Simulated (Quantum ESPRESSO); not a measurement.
# EuAl2Si2: parallel moments in the primitive cell

Wanted: the size of the moments of EuAl2Si2 in the parallel state.

Calculated with Quantum ESPRESSO 7.5; PBE with U = 6 eV on Eu f (atomic projectors); plane waves with SSSP 1.3 efficiency PBE potentials, no spin-orbit coupling.

## 1. Set-up

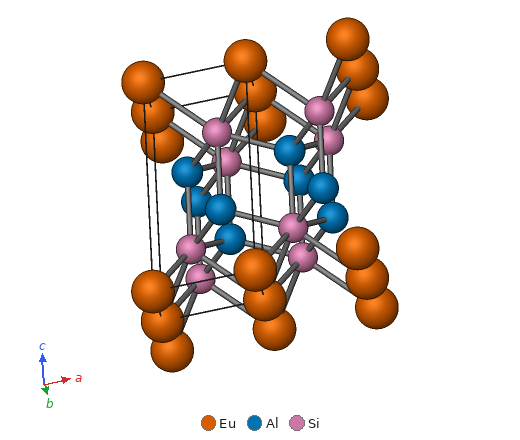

The starting structure, seen from a free direction (europium orange, aluminium blue, silicon pink). 2×2×1 cells are drawn. Bonds to atoms that aren't drawn are left out. Some periodic images of atoms are drawn too.

The cell comes from the Crystallography Open Database.

## 2. Run 1 (ferro +)

The signs are those of the starting moments on the seeded atoms, the atoms that are given a moment.

pw.in reads:

```
&CONTROL
  calculation = 'scf'
  prefix = 'pwscf'
  outdir = './tmp'
  pseudo_dir = './pseudo'
  disk_io = 'nowf'
/
&SYSTEM
  ibrav = 0
  celldm(1) = 8
  nat = 5
  ntyp = 3
  ecutwfc = 50
  ecutrho = 400
  nbnd = 28
  occupations = 'smearing'
  smearing = 'fd'
  degauss = 0.00367493
  nspin = 2
  starting_magnetization(1) = 0.4118
  starting_magnetization(2) = 0
  starting_magnetization(3) = 0
/
&ELECTRONS
  conv_thr = 1d-08
  electron_maxstep = 150
  mixing_beta = 0.3
/
ATOMIC_SPECIES
Eu    151.9640 Eu.paw.z_17.atompaw.wentzcovitch.v1.2.upf
Al     26.9815 Al.pbe-n-kjpaw_psl.1.0.0.UPF
Si     28.0850 Si.pbe-n-rrkjus_psl.1.0.0.UPF
CELL_PARAMETERS alat
   0.9876181158825    0.0000000000000    0.0000000000000
  -0.4938090579413    0.8553023775866    0.0000000000000
   0.0000000000000    0.0000000000000    1.7146902423323
ATOMIC_POSITIONS crystal
Eu      0.0000000000    0.0000000000    0.0000000000
Al      0.3333333333    0.6666666667    0.6298000000
Al      0.6666666667    0.3333333333    0.3702000000
Si      0.3333333333    0.6666666667    0.2617000000
Si      0.6666666667    0.3333333333    0.7383000000
K_POINTS automatic
8 8 4 0 0 0
HUBBARD {atomic}
U Eu-4f 6.0000
```

Started as:

```
> OMP_NUM_THREADS=1 mpirun -n 4 pw.x -nk 4 -in pw.in > pw.out
```

Output:

```text
Program PWSCF v.7.5 starts

     file Eu.paw.z_17.atompaw.wentzcovitch.v1.2.upf: wavefunction(s)  6S 0P 5D 0D 4F 0F renormalized
     file Al.pbe-n-kjpaw_psl.1.0.0.UPF: wavefunction(s)  3S 3P renormalized
     Message from routine setup:
     using ibrav=0 with symmetry is DISCOURAGED, use correct ibrav instead

     K-points division:     npool     =       4
     Subspace diagonalization in iterative solution of the eigenvalue problem:

     G-vector sticks info
     --------------------
     sticks:   dense  smooth     PW     G-vecs:    dense   smooth      PW
     Sum        1723     859    253               100269    35431    5529

     Using Slab Decomposition

     bravais-lattice index     =            0
     lattice parameter (alat)  =       8.0000  a.u.
     unit-cell volume          =     741.5909 (a.u.)^3
     number of atoms/cell      =            5
     number of atomic types    =            3
     number of electrons       =        31.00
     number of Kohn-Sham states=           28
     kinetic-energy cutoff     =      50.0000  Ry
     charge density cutoff     =     400.0000  Ry
     scf convergence threshold =      1.0E-08
     mixing beta               =       0.3000
     number of iterations used =            8  plain     mixing
     Exchange-correlation= PBE
                           (   1   4   3   4   0   0   0)
     Hubbard projectors: atomic
     Hubbard parameters of DFT+U (Dudarev formulation) in eV:
     U(Eu-4f) =  6.0000

     Internal variables: lda_plus_u =T, lda_plus_u_kind = 0

     Internal variables: orbital_resolved =F, hub_pot_fix =F, apply_U = F

     celldm(1)=   8.000000  celldm(2)=   0.000000  celldm(3)=   0.000000
     celldm(4)=   0.000000  celldm(5)=   0.000000  celldm(6)=   0.000000

     crystal axes: (cart. coord. in units of alat)
               a(1) = (   0.987618   0.000000   0.000000 )
               a(2) = (  -0.493809   0.855302   0.000000 )
               a(3) = (   0.000000   0.000000   1.714690 )

     reciprocal axes: (cart. coord. in units 2 pi/alat)
               b(1) = (  1.012537  0.584589 -0.000000 )
               b(2) = (  0.000000  1.169177  0.000000 )
               b(3) = (  0.000000 -0.000000  0.583196 )

     PseudoPot. # 1 for Eu read from file:
     Eu.paw.z_17.atompaw.wentzcovitch.v1.2.upf
     Pseudo is Projector augmented-wave + core cor, Zval = 17.0
     Generated using ATOMPAW code
     Shape of augmentation charge: BESSEL
     Using radial grid of 1109 points,  8 beta functions with:
                l(1) =   0
                l(2) =   0
                l(3) =   1
                l(4) =   1
                l(5) =   2
                l(6) =   2
                l(7) =   3
                l(8) =   3
     Q(r) pseudized with 0 coefficients

     PseudoPot. # 2 for Al read from file:
     Al.pbe-n-kjpaw_psl.1.0.0.UPF
     Pseudo is Projector augmented-wave + core cor, Zval =  3.0
     Generated using "atomic" code by A. Dal Corso  v.5.1
     Shape of augmentation charge: PSQ
     Using radial grid of 1135 points,  6 beta functions with:
                l(1) =   0
                l(2) =   0
                l(3) =   1
                l(4) =   1
                l(5) =   2
                l(6) =   2
     Q(r) pseudized with 0 coefficients

     PseudoPot. # 3 for Si read from file:
     Si.pbe-n-rrkjus_psl.1.0.0.UPF
     Pseudo is Ultrasoft + core correction, Zval =  4.0
     Generated using "atomic" code by A. Dal Corso  v.5.1
     Using radial grid of 1141 points,  6 beta functions with:
                l(1) =   0
                l(2) =   0
                l(3) =   1
                l(4) =   1
                l(5) =   2
                l(6) =   2
     Q(r) pseudized with 0 coefficients

     atomic species   valence    mass     pseudopotential
     Eu               17.00   151.96400     Eu( 1.00)
     Al                3.00    26.98150     Al( 1.00)
     Si                4.00    28.08500     Si( 1.00)

     Starting magnetic structure
     atomic species   magnetization
     Eu              0.412
     Al              0.000
     Si              0.000

     12 Sym. Ops., with inversion, found

   Cartesian axes

     site n.     atom                  positions (alat units)
         1        Eu     tau(   1) = (   0.0000000   0.0000000   0.0000000  )
         2        Al     tau(   2) = (  -0.0000000   0.5702016   1.0799119  )
         3        Al     tau(   3) = (   0.4938091   0.2851008   0.6347783  )
         4        Si     tau(   4) = (  -0.0000000   0.5702016   0.4487344  )
         5        Si     tau(   5) = (   0.4938091   0.2851008   1.2659558  )

     number of k points=    35  Fermi-Dirac smearing, width (Ry)=  0.0037
                       cart. coord. in units 2pi/alat
        k(    1) = (   0.0000000   0.0000000   0.0000000), wk =   0.0039062
        k(    2) = (   0.0000000   0.0000000   0.1457989), wk =   0.0078125
        k(    3) = (   0.0000000   0.0000000  -0.2915979), wk =   0.0039062
        k(    4) = (   0.0000000   0.1461471   0.0000000), wk =   0.0234375
        k(    5) = (   0.0000000   0.1461471   0.1457989), wk =   0.0234375
        [... 30 further k-points ...]

     Dense  grid:   100269 G-vectors     FFT dimensions: (  54,  54,  90)

     Smooth grid:    35431 G-vectors     FFT dimensions: (  36,  36,  64)

     Generating pointlists ...
     new r_m :   0.2993 (alat units)  2.3945 (a.u.) for type    1
     new r_m :   0.2474 (alat units)  1.9793 (a.u.) for type    2
     new r_m :   0.2474 (alat units)  1.9793 (a.u.) for type    3

     Initial potential from superposition of free atoms

     starting charge      30.9896, renormalised to      31.0000

     STARTING HUBBARD OCCUPATIONS:

     =================== HUBBARD OCCUPATIONS ===================
     ------------------------ ATOM    1 ------------------------
     Tr[ns(  1)] (up, down, total) =   6.00000  0.00000  6.00000
     Atomic magnetic moment for atom   1 =   6.00000
     [... lines left out ...]
     Number of occupied Hubbard levels =    6.0000

     Atomic wfc used for Hubbard projectors are NOT orthogonalized

     Starting wfcs are   48 randomized atomic wfcs
     Checking if some PAW data can be deallocated...

     Self-consistent Calculation

     iteration #  1     ecut=    50.00 Ry     beta= 0.30
     Davidson diagonalization with overlap
     ethr =  1.00E-02,  avg # of iterations =  3.9

     =================== HUBBARD OCCUPATIONS ===================
     ------------------------ ATOM    1 ------------------------
     Tr[ns(  1)] (up, down, total) =   6.99920  0.02121  7.02041
     Atomic magnetic moment for atom   1 =   6.97799
     [... lines left out ...]
     Number of occupied Hubbard levels =    7.0204

     total energy              =    -744.25412755 Ry
     estimated scf accuracy    <       0.69368940 Ry

     total magnetization       =     7.17 Bohr mag/cell
     absolute magnetization    =     7.61 Bohr mag/cell

     iteration #  2     ecut=    50.00 Ry     beta= 0.30
     Davidson diagonalization with overlap
     ethr =  2.24E-03,  avg # of iterations =  2.5

     total energy              =    -744.40672878 Ry
     estimated scf accuracy    <       0.18312246 Ry

     total magnetization       =     7.05 Bohr mag/cell
     absolute magnetization    =     7.33 Bohr mag/cell

     iteration #  3     ecut=    50.00 Ry     beta= 0.30
     Davidson diagonalization with overlap
     ethr =  5.91E-04,  avg # of iterations =  6.7

     total energy              =    -744.45867325 Ry
     estimated scf accuracy    <       0.05576671 Ry

     total magnetization       =     7.07 Bohr mag/cell
     absolute magnetization    =     7.38 Bohr mag/cell

     [... further iterations left out ...]

     iteration # 11     ecut=    50.00 Ry     beta= 0.30
     Davidson diagonalization with overlap
     ethr =  2.32E-08,  avg # of iterations =  2.1

     total energy              =    -744.47712348 Ry
     estimated scf accuracy    <       0.00000006 Ry

     total magnetization       =     7.01 Bohr mag/cell
     absolute magnetization    =     7.24 Bohr mag/cell

     iteration # 12     ecut=    50.00 Ry     beta= 0.30
     Davidson diagonalization with overlap
     ethr =  1.83E-10,  avg # of iterations =  4.9

     total energy              =    -744.47712359 Ry
     estimated scf accuracy    <       0.00000004 Ry

     total magnetization       =     7.01 Bohr mag/cell
     absolute magnetization    =     7.24 Bohr mag/cell

     iteration # 13     ecut=    50.00 Ry     beta= 0.30
     Davidson diagonalization with overlap
     ethr =  1.40E-10,  avg # of iterations =  2.6

     total energy              =    -744.47712359 Ry
     estimated scf accuracy    <       0.00000016 Ry

     total magnetization       =     7.01 Bohr mag/cell
     absolute magnetization    =     7.24 Bohr mag/cell

     iteration # 14     ecut=    50.00 Ry     beta= 0.30
     Davidson diagonalization with overlap
     ethr =  1.40E-10,  avg # of iterations =  2.6

     Magnetic moment per site  (integrated on atomic sphere of radius R)
     atom   1 (R=0.299)  charge= 14.8778  magn=  6.8535
     atom   2 (R=0.247)  charge=  1.1504  magn= -0.0072
     atom   3 (R=0.247)  charge=  1.1504  magn= -0.0072
     atom   4 (R=0.247)  charge=  2.2002  magn= -0.0308
     atom   5 (R=0.247)  charge=  2.2002  magn= -0.0308

     End of self-consistent calculation

     =================== HUBBARD OCCUPATIONS ===================
     ------------------------ ATOM    1 ------------------------
     Tr[ns(  1)] (up, down, total) =   6.90023  0.01199  6.91222
     Atomic magnetic moment for atom   1 =   6.88824
     [... lines left out ...]
     Number of occupied Hubbard levels =    6.9122

     [... lines left out ...]
     the Fermi energy is     7.9452 ev

!    total energy              =    -744.47712363 Ry
     estimated scf accuracy    <          6.5E-10 Ry
     smearing contrib. (-TS)   =      -0.00059716 Ry
     internal energy E=F+TS    =    -744.47652647 Ry

     The total energy is F=E-TS. E is the sum of the following terms:
     one-electron contribution =    -124.36476001 Ry
     hartree contribution      =      80.88236200 Ry
     xc contribution           =     -38.82475351 Ry
     ewald contribution        =    -136.08115453 Ry
     Hubbard energy            =       0.02429870 Ry
     one-center paw contrib.   =    -526.11251912 Ry

     total magnetization       =     7.01 Bohr mag/cell
     absolute magnetization    =     7.24 Bohr mag/cell

     convergence has been achieved in  14 iterations

=------------------------------------------------------------------------------=
   JOB DONE.
=------------------------------------------------------------------------------=
```

The job ended after 4 min (4 MPI ranks of Arm Neoverse N1, shared host; peak memory 1.5 GiB).

Spin moment in the atom's sphere by atom:

```
atom  spin moment in the atom's sphere (μB)
 Eu1                                   6.85
 Al2                                  -0.01
 Al3                                  -0.01
 Si4                                  -0.03
 Si5                                  -0.03
```

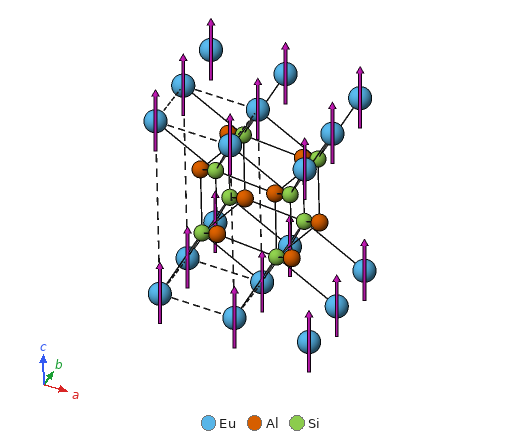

Spin moment in the atom's sphere as arrows, the longest 6.85 μB. Up and down stand for the sign. Arrows give size and sign along the axis of quantisation, drawn up and down the page. Bonds to atoms that aren't drawn are left out. 2×2×1 cells are drawn. Some periodic images of atoms are drawn too.

Numbers from this step:

```
smearing term TS       : 0.008125 eV
magnetization          : 7.01 μB
absolute magnetization : 7.241 μB
final state            : ferromagnetic
```

[end of part 1 of 2]

[Logs and program files are shortened in this print: banners, set-up blocks, solver, clock and traceback lines can be left out without a mark of their own.]

[Logs are printed without paths, hosts, clocks, repeated set-up lines and the standing remarks that a program may print on its own settings, such as how far it seeks lower states.]

[Hosts, paths, dates, database ids (printed as entryN), source tags and the programs' standing remarks are cut or masked in the printed files.]

[Where a cell is said to come from a database of computed structures, the database is the Materials Project.]
